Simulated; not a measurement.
# TiSe2: what the settings do to the optical spectrum

Settings are changed, step by step, from a base run on TiSe2.

Program: an electronic-structure code. Level of theory: DFT, PBE, plane-wave PAW, default files, scalar-relativistic, independent-particle optical response without local fields. Results are calculated unless marked as measured.

## Step 1: Set-up

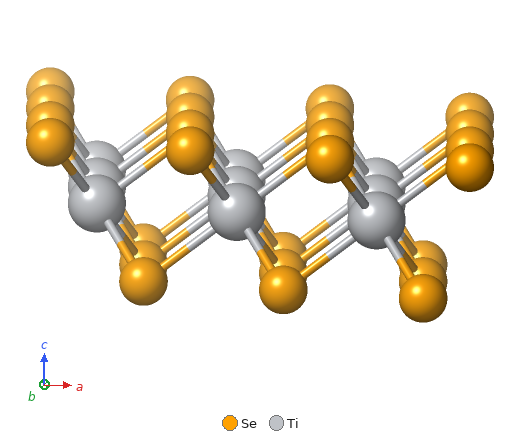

Start, viewed nearly edge on; selenium orange, titanium light grey. 3×3×1 cells are drawn. Bonds to atoms that aren't drawn are left out. Some periodic images of atoms are drawn too.

The cell holds 3 atoms: 2 Se and 1 Ti. Cell: a = 3.536 Å, b = 3.536 Å, c = 29.929 Å, α = 90.0°, β = 90.0°, γ = 120.0°. It derives from TiSe2. One layer cut from layered TiSe2. Vacuum lies along c. The height across the vacuum is the one that the program set for its solve, not the one typed.

## Step 2: Relaxation

The structure was built or cut out here, so it is relaxed before any spectrum is computed.

This step: DFT, PBE, plane-wave PAW, default files, scalar-relativistic, relaxation.

Contents of input.yaml:

```yaml
crystal:
  lattice:
    - [3.536, 0.0, 0.0]
    - [-1.768, 3.06226583, 0.0]
    - [0.0, 0.0, 19.0644416]
  atoms:
    - { symbol: Se, position: [0.0, 0.0, 0.58037061] }
    - { symbol: Se, position: [0.66666667, 0.33333333, 0.41962939] }
    - { symbol: Ti, position: [0.33333333, 0.66666667, 0.5] }
  periodic: [true, true, false]
kpoints:
  mp_grid: { grid: [9, 9, 1] }
scf:
  occupations: { method: fermi_dirac, width: 0.05 }
hamiltonian:
  xc: pbe
  pseudopotentials: { kind: paw }
output:
  forces: true
  stress: true
relax:
  f_tol: 0.02
  max_steps: 50
  cell: {}
```

Command:

```bash
$ dft run input.yaml --threads 4 --pin off --max-ram 8192MiB --backend cpu --events-out ev --progress --plain --runs-dir out
```

Numbers of over 12 decimals in the logs are rounded to 6 here.

Output:

```text
[...]
F+E_penalty+E_count = -13441.19417471 eV   max|allowed force component| = 1.914e-3 eV/Å   (the final SCF, on the basis selected at the relaxed cell)
  cell:  # Å, volume = 324.6506 Å³
    - [3.539139, 0.0, 0]
    - [-1.769569, 3.064984, 0]
    - [0, 0, 29.928883]
  atoms:
    - { symbol: Se, position: [0, 0, 0.370225] }
    - { symbol: Se, position: [0.666667, 0.333333, 0.266766] }
    - { symbol: Ti, position: [0.333333, 0.666667, 0.318496] }
[key lines of the parts left out:]
SCF converged after 7 iterations
Free energy (F): -13441.194175 eV
Fermi energy:    -5.377445 eV
P = ½ c Tr σ = 0.0406 N/m
```

Elapsed: 8.3 s, on 4 threads of AMD EPYC 9R45, shared host; peak memory 0.72 GiB.

With the open boundary the program solves in a cell lengthened to 29.9 Å along the normal; volumes below are of that cell.

Step by step:

| step | energy less that of the first step (eV) | largest force component (eV/Å) | volume (Å³) |
| --- | --- | --- | --- |
| 1 | 0.0000 | 0.1820 | 324.08 |
| 2 | -0.0010 | 0.1433 | 323.72 |
| 3 | -0.0032 | 0.0020 | 324.65 |
| 4* | -0.0032 | 0.0019 | 324.65 |

Relaxation steps marked * repeat the geometry before them on a plane-wave basis chosen anew for their cell, so energy and pressure can jump there.

The run keeps the 12 symmetry operations that it works with, so distortions that break them were not tested.

| cell as run | before | after | change |
| --- | --- | --- | --- |
| a (Å) | 3.536 | 3.539 | +0.1 % |
| b (Å) | 3.536 | 3.539 | +0.1 % |

The atoms that moved most (Å, along periodic axes as changes of fractional coordinates times the final cell, across vacuum about the mean position):

| atom | dx | dy | dz | length |
| --- | --- | --- | --- | --- |
| Se2 | 0.000 | 0.000 | -0.016 | 0.016 |
| Se1 | 0.000 | 0.000 | 0.016 | 0.016 |

The relaxed structure:

```cif
data_structure
_symmetry_space_group_name_H-M 'P 1'
_symmetry_Int_Tables_number 1
_cell_length_a 3.5391
_cell_length_b 3.5391
_cell_length_c 29.9289
_cell_angle_alpha 90.000
_cell_angle_beta 90.000
_cell_angle_gamma 120.000
_cell_volume 324.65
loop_
_atom_site_label
_atom_site_type_symbol
_atom_site_fract_x
_atom_site_fract_y
_atom_site_fract_z
_atom_site_occupancy
Se1 Se 0.00000 0.00000 0.37023 1
Se2 Se 0.66667 0.33333 0.26677 1
Ti3 Ti 0.33333 0.66667 0.31850 1
```

The relaxation ends with a largest force component of 0.0019 eV/Å.

## Step 3: Spectrum

The spectrum is a sum over vertical transitions between filled and empty bands at the fixed density, so many empty bands are needed.

This step: DFT, PBE, plane-wave PAW, default files, scalar-relativistic, independent-particle optical response without local fields.

Contents of input.yaml:

```yaml
crystal:
  lattice:
    - [3.5391385482, 0.0, 0.0]
    - [-1.7695692741, 3.0649838902, 0.0]
    - [0.0, 0.0, 18.1]
  atoms:
    - { symbol: Se, position: [0.0, 0.0, 0.5855362631] }
    - { symbol: Se, position: [0.6666666667, 0.3333333333, 0.4144637369] }
    - { symbol: Ti, position: [0.3333333333, 0.6666666667, 0.5] }
kpoints:
  mp_grid: { grid: [11, 11, 1] }
scf:
  occupations: { method: fermi_dirac, width: 0.1 }
hamiltonian:
  xc: pbe
  pseudopotentials: { kind: paw }
output:
  optics:
    e_range: [0, 15]
    de: 0.05
    sigma: 0.1
    drude_damping: 0.03
    nscf_kmesh: { grid: [21, 21, 1] }
    bands: { spectra_wanted_up_to: 15 }
```

Output:

```text
[...]
Crystal: 3 atoms, lattice volume = 196.338 Å³
Basis set: ecut = 420 eV, 3775 PW (Γ)
Bands: 27, of which v1, the nominal top of the filled ones, is band 22 counted from 1 (21 counted from 0)
[...]
k-points: 16 of 121
[...]
SCF 1 converged in 9 iterations: F = -13441.202734 eV  dr2 = 1.98e-12
[...]
SCF converged after 9 iterations
Free energy (F): -13441.202734 eV
[...]
Fermi energy:    -0.439785 eV
[...]
(head of the table of spectra)
# intraband_term = drude
# n_periodic_directions = 2
# eps1_interband_at_0(xx yy zz xy xz yz) = 21.772895 21.772895 3.822793 0.000000 -0.000000 0.000000
# eps1_interband_at_0_completed(xx yy zz) = 21.788145 21.788145 3.837708
# k_sum = mesh_cells
# eps2_relative_error = 0.0034
# drude_weight_relative_error = 0.0109
# eps1_interband_at_0_relative_error = 0.0044
# f_sum_interband_n_eff(xx yy zz) = 19.284777 19.284777 19.699066
# f_sum_interband_n_eff_momentum_only(xx yy zz) = 16.964766 16.964766 17.363010
# fermi_ev = -0.423424
# fermi_mp_grid = 21 21 1
# fermi_mp_shift = 0 0 0
# occupation_method = fermi_dirac
# smearing_width_ev = 1e-1
# drude_damping_ev = 3e-2
# drude_plasma_energy_squared_ev2(xx yy zz xy xz yz) = 2.751892 2.751892 0.000000 0.000000 0.000000 0.000000
# drude_plasma_energy_ev(xx yy zz) = 1.658883 1.658883 0.000000
# f_sum_intraband_n_eff(xx yy zz) = 0.391851 0.391851 0.000000
# f_sum_n_eff(xx yy zz) = 19.676628 19.676628 19.699066 of n_electrons = 44.000000
```

Wall time 28 s (4 threads); peak memory 1.7 GiB; 97 s of CPU time.

This step gave:

| Property | Result |
| --- | --- |
| strongest absorbance peak | 1.172 eV |
| peak absorbance | 18.46 % |
| bands summed | 73 |
| spectra valid up to | 21.87 eV |
| program's estimate of the k-sum error in Im epsilon | 0.34 % |
| electrons in the f-sum | 19.68 |

The absorbance of the free sheet, E ∥ x or y has structure finer than the step of the table below, so its rows give means over 0.5 eV, whole bins alone (the curve runs from 0.3 to 15 eV). Peaks (eV: height): 1.15: 18.2, 3.60: 17.6, 4.70: 13.3, 5.30: 10.1, 7.45: 8.49, 9.50: 15.8, 11.85: 10.8.

Absorbance of the free sheet, E ∥ x or y against photon energy; means over each step:

| photon energy (eV) | absorbance of the free sheet, E ∥ x or y (%) |
| --- | --- |
| 1.0 | 10.3 |
| 1.5 | 7.20 |
| 2.0 | 3.12 |
| 2.5 | 5.50 |
| 3.0 | 6.16 |
| 3.5 | 14.0 |
| 4.0 | 12.0 |
| 4.5 | 12.2 |
| 5.0 | 9.30 |
| 5.5 | 6.99 |
| 6.0 | 4.22 |
| 6.5 | 2.86 |
| 7.0 | 4.24 |
| 7.5 | 7.57 |
| 8.0 | 8.50 |
| 8.5 | 9.81 |
| 9.0 | 12.1 |
| 9.5 | 14.2 |
| 10.0 | 13.0 |
| 10.5 | 10.9 |
| 11.0 | 9.82 |
| 11.5 | 8.42 |
| 12.0 | 10.1 |
| 12.5 | 6.81 |
| 13.0 | 6.62 |
| 13.5 | 6.95 |
| 14.0 | 6.09 |
| 14.5 | 5.44 |

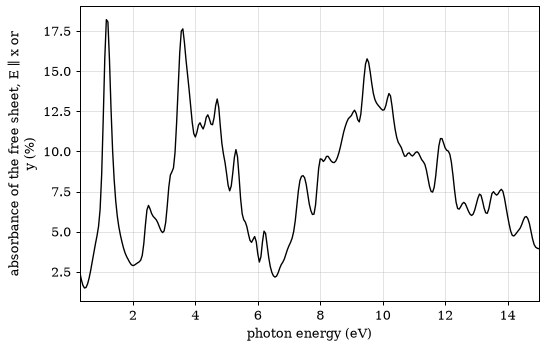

Absorbance of the free sheet, E ∥ x or y against photon energy.

## Step 4: Functional LDA

Another local or semilocal functional on the same cell shows how much of the result is the choice of functional.

This step: DFT, LDA, plane-wave PAW, default files, scalar-relativistic, independent-particle optical response without local fields.

input.yaml: that of step 3 with these lines changed.

```diff
@@ -14,3 +14,3 @@
 hamiltonian:
-  xc: pbe
+  xc: lda
   pseudopotentials: { kind: paw }
```

Output:

```text
[...]
Crystal: 3 atoms, lattice volume = 196.338 Å³
Basis set: ecut = 420 eV, 3775 PW (Γ)
Bands: 27, of which v1, the nominal top of the filled ones, is band 22 counted from 1 (21 counted from 0)
[...]
k-points: 16 of 121
[...]
SCF 1 converged in 9 iterations: F = -13220.029203 eV  dr2 = 3.58e-12
[...]
SCF converged after 9 iterations
Free energy (F): -13220.029203 eV
[...]
Fermi energy:    -0.735143 eV
[...]
(head of the table of spectra)
# intraband_term = drude
# n_periodic_directions = 2
[...]
# eps1_interband_at_0_completed(xx yy zz) = 22.327889 22.327889 3.904608
# k_sum = mesh_cells
# eps2_relative_error = 0.0035
# drude_weight_relative_error = 0.0097
# eps1_interband_at_0_relative_error = 0.0042
# f_sum_interband_n_eff(xx yy zz) = 19.199953 19.199953 19.644269
# f_sum_interband_n_eff_momentum_only(xx yy zz) = 16.937299 16.937299 17.365082
# fermi_ev = -0.719013
# fermi_mp_grid = 21 21 1
# fermi_mp_shift = 0 0 0
# occupation_method = fermi_dirac
# smearing_width_ev = 1e-1
# drude_damping_ev = 3e-2
[...]
# drude_plasma_energy_ev(xx yy zz) = 1.709431 1.709431 0.000000
# f_sum_intraband_n_eff(xx yy zz) = 0.416095 0.416095 0.000000
# f_sum_n_eff(xx yy zz) = 19.616049 19.616049 19.644269 of n_electrons = 44.000000
```

It took 29 s on 4 threads; peak memory 1.7 GiB.

Numbers from this step:

```
strongest absorbance peak                           : 1.116 eV
peak absorbance                                     : 18.47 %
bands summed                                        : 72
spectra valid up to                                 : 21.82 eV
program's estimate of the k-sum error in Im epsilon : 0.35 %
electrons in the f-sum                              : 19.62
```

The absorbance of the free sheet has structure finer than the step of the table below, so its rows give means over 1 eV, whole bins alone (the curve runs from 0.3 to 15 eV). Peaks (eV: height): base run 1.1: 18.2, 3.6: 17.6, 4.7: 13.3, 5.3: 10.1, 7.5: 8.49, 9.5: 15.8, 11.8: 10.8; functional LDA 1.1: 18.3, 3.5: 16.4, 5.2: 10.4, 7.4: 9.10, 9.4: 15.7, 11.8: 10.4.

The runs together. Table of absorbance of the free sheet by photon energy; means over each step:

| photon energy (eV) | base run (%) | functional LDA (%) |
| --- | --- | --- |
| 1 | 8.20 | 8.39 |
| 2 | 3.94 | 4.13 |
| 3 | 7.46 | 7.92 |
| 4 | 13.1 | 12.9 |
| 5 | 9.91 | 9.86 |
| 6 | 4.27 | 4.23 |
| 7 | 4.73 | 5.18 |
| 8 | 8.38 | 8.79 |
| 9 | 12.1 | 12.1 |
| 10 | 13.1 | 12.5 |
| 11 | 9.65 | 9.35 |
| 12 | 8.78 | 8.41 |
| 13 | 6.60 | 6.49 |
| 14 | 6.19 | 6.11 |

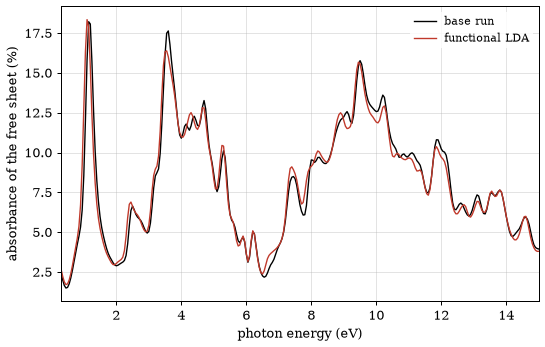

Absorbance of the free sheet, plotted against photon energy.

The strongest peak goes from 1.17 to 1.12 eV, at about the same cost.

## Step 5: Sum at the mesh points, 20×20×1

Without k·p interpolation the sum runs over the mesh points alone, as most programs do it; it is cheaper and noisier.

This step: DFT, PBE, plane-wave PAW, default files, scalar-relativistic, independent-particle optical response without local fields.

input.yaml: that of step 4 with these lines changed.

```diff
@@ -14,3 +14,3 @@
 hamiltonian:
-  xc: lda
+  xc: pbe
   pseudopotentials: { kind: paw }
@@ -22,3 +22,4 @@
     drude_damping: 0.03
-    nscf_kmesh: { grid: [21, 21, 1] }
+    nscf_kmesh: { grid: [20, 20, 1] }
+    kdotp_interpolation: "off"
     bands: { spectra_wanted_up_to: 15 }
```

Output:

```text
[...]
Crystal: 3 atoms, lattice volume = 196.338 Å³
Basis set: ecut = 420 eV, 3775 PW (Γ)
Bands: 27, of which v1, the nominal top of the filled ones, is band 22 counted from 1 (21 counted from 0)
[...]
k-points: 16 of 121
[...]
SCF 1 converged in 9 iterations: F = -13441.202734 eV  dr2 = 1.98e-12
[...]
SCF converged after 9 iterations
Free energy (F): -13441.202734 eV
[...]
Fermi energy:    -0.439785 eV
[...]
(head of the table of spectra)
# intraband_term = drude
# n_periodic_directions = 2
[...]
# eps1_interband_at_0_completed(xx yy zz) = 22.285124 22.285124 3.837013
# k_sum = mesh_points (output.optics.kdotp_interpolation: off)
# f_sum_interband_n_eff(xx yy zz) = 19.252044 19.252044 19.681136
# f_sum_interband_n_eff_momentum_only(xx yy zz) = 16.962350 16.962350 17.362659
# fermi_ev = -0.422287
# fermi_mp_grid = 20 20 1
# fermi_mp_shift = 0 0 0
# occupation_method = fermi_dirac
# smearing_width_ev = 1e-1
# intraband_participation_number = 29.172744 of 400 mesh points
# intraband_mesh_spread = 1.008432
# drude_damping_ev = 3e-2
[...]
# drude_plasma_energy_ev(xx yy zz) = 1.676067 1.676067 0.000000
# intraband_mesh_error_estimate(xx yy zz lowest highest) = +0.043111 +0.043111 none +0.043111 +0.043111
# f_sum_intraband_n_eff(xx yy zz) = 0.400012 0.400012 0.000000
# f_sum_n_eff(xx yy zz) = 19.652056 19.652056 19.681136 of n_electrons = 44.000000
```

It took 13 s on 4 threads; peak memory 1 GiB.

Numbers from this step:

- bands summed: 73
- spectra valid up to: 22.40 eV
- electrons in the f-sum: 19.65

The sum runs over mesh points 0.10 Å⁻¹ apart with no interpolation, so peaks are partly noise of the mesh, and the Drude plasma energy, a sum over the Fermi surface, isn't converged.

The absorbance of the free sheet has structure finer than the step of the table below, so its rows give means over 1 eV, whole bins alone (the curve runs from 0.3 to 15 eV). Peaks (eV: height): base run 1.1: 18.2, 3.6: 17.6, 4.7: 13.3, 5.3: 10.1, 7.5: 8.49, 9.5: 15.8, 11.8: 10.8; sum at the mesh points, 20×20×1 1.1: 16.5, 1.4: 13.8, 3.6: 17.9, 4.6: 13.7, 8.8: 13.9, 9.6: 16.3, 10.0: 14.4.

The runs together. Table of absorbance of the free sheet by photon energy; means over each step:

| photon energy (eV) | base run (%) | sum at the mesh points, 20×20×1 (%) |
| --- | --- | --- |
| 1 | 8.20 | 8.48 |
| 2 | 3.94 | 3.62 |
| 3 | 7.46 | 7.50 |
| 4 | 13.1 | 13.0 |
| 5 | 9.91 | 10.0 |
| 6 | 4.27 | 4.23 |
| 7 | 4.73 | 4.72 |
| 8 | 8.38 | 8.54 |
| 9 | 12.1 | 11.8 |
| 10 | 13.1 | 13.1 |
| 11 | 9.65 | 9.62 |
| 12 | 8.78 | 8.83 |
| 13 | 6.60 | 6.60 |
| 14 | 6.19 | 6.15 |

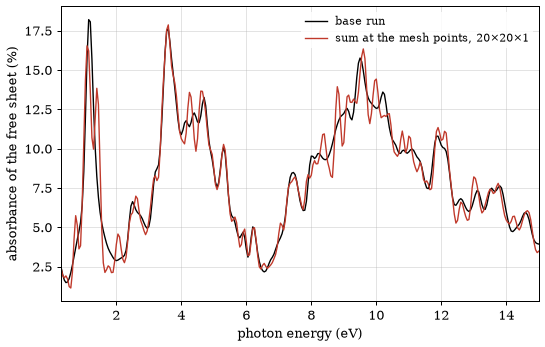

Absorbance of the free sheet against photon energy.

## Step 6: Another setting tried

In this try the input is made faulty on purpose, to show what that does.

input.yaml: that of step 5 with these lines changed.

```diff
@@ -13,2 +13,3 @@
   occupations: { method: fermi_dirac, width: 0.1 }
+  max_iter: 60
 hamiltonian:
@@ -22,4 +23,4 @@
     drude_damping: 0.03
-    nscf_kmesh: { grid: [20, 20, 1] }
+    nscf_kmesh: { grid: [1, 1, 1] }
+    bands: { spectra_wanted_up_to: 15 }
     kdotp_interpolation: "off"
-    bands: { spectra_wanted_up_to: 15 }
```

Output:

```text
[...]
Crystal: 3 atoms, lattice volume = 196.338 Å³
Basis set: ecut = 420 eV, 3775 PW (Γ)
Bands: 27, of which v1, the nominal top of the filled ones, is band 22 counted from 1 (21 counted from 0)
Symmetry: 12 space group operations
[...]
k-points: 16 of 121
[...]
SCF iter   1: F=—  HF=-13441.201710 eV  |F-HF|=—  |Δ(HF+E_count)|=         —  Δρ=1.14e-3  dr2=3.73e-3  ethr=1.77e-3  ⟨swp⟩=7.2  Hψ=1948  notcnv=0
[...]
SCF iter   9: F=-13441.202734 eV  HF=-13441.202734 eV  |F-HF|=2.36e-11  |Δ(HF+E_count)|=  3.29e-10  Δρ=4.12e-8  dr2=1.98e-12  ethr=1.00e-12  ⟨swp⟩=4.3  Hψ=1202  notcnv=0
SCF 1 converged in 9 iterations: F = -13441.202734 eV  dr2 = 1.98e-12
[...]
NSCF: frozen V_eff on 1 k-points
WARN: output.optics: on 9 of the rows wanted, those up to 15.000 eV, the interband eps1 + i eps2 is not bounded in the bands left out, and is left empty along some axis. In full: what the bands over the 73 summed would add to the interband eps1 and eps2 is held between a lower and an upper bound (12 Lanczos steps). eps1_interband and eps2_interband are given on every row as the summed bands alone make them. Along an axis, on a row where the two bounds hold the interband eps1 + i eps2 to 0.5 % of its modulus, its cells (eps1_interband_completed, eps2_interband_completed) are given (a cell that is left empty reads nan in the table and null in the record). [rest of the remark cut]
SCF converged after 9 iterations
Free energy (F): -13441.202734 eV
[...]
Internal energy: -13441.176831 eV  (E = F + TS)
E sigma→0 (E₀):  -13441.189782 eV
Entropy (-TS):   -0.025902 eV (-8.634 meV/atom)
Fermi energy:    -0.439785 eV
[...]
--- Band table (eV; the first three rows and the last of 16) ---
  k-point 0: bands = [... 18 lower, -2.5614, -1.7849, 0.0767, 0.0767, 0.0834, 0.0834, 0.4358, 3.0943, ... 1 higher]
  k-point 1: bands = [... 18 lower, -2.5383, -1.5117, -0.8760, -0.4942, 0.2040, 0.6070, 0.7483, 2.6570, ... 1 higher]
  k-point 2: bands = [... 18 lower, -2.4954, -2.1738, -1.2996, -0.9930, 0.0693, 0.9520, 1.0167, 2.1491, ... 1 higher]
  k-point 15: bands = [... 18 lower, -3.8949, -3.0293, -2.6531, -2.5762, 0.6751, 1.0587, 1.0772, 2.3300, ... 1 higher]
```

It took 4 s on 4 threads; peak memory 0.56 GiB; 6.2 s of CPU time.

Reading the cycles: dr2 is the Hartree energy of the density residual (eV), the measure of convergence; HF is the Harris–Foulkes estimate of the energy, which meets the free energy F at convergence.

The run finished. A setting was moved off its sound value on purpose, so it serves as a test and not as the result.

The fault put into the input: one k-point with the interpolation off (output.optics.kdotp_interpolation = "off" and output.optics.nscf_kmesh.grid = [1, 1, 1]).

The cure is to go back to the base run's input.

(Continued in part 2 of 2.)

[Logs are printed without paths, hosts, clocks, repeated set-up lines and the standing remarks that a program may print on its own settings, such as how far it seeks lower states.]

[Hosts, paths, dates, database ids (printed as entryN), source tags and the programs' standing remarks are cut or masked in the printed files.]
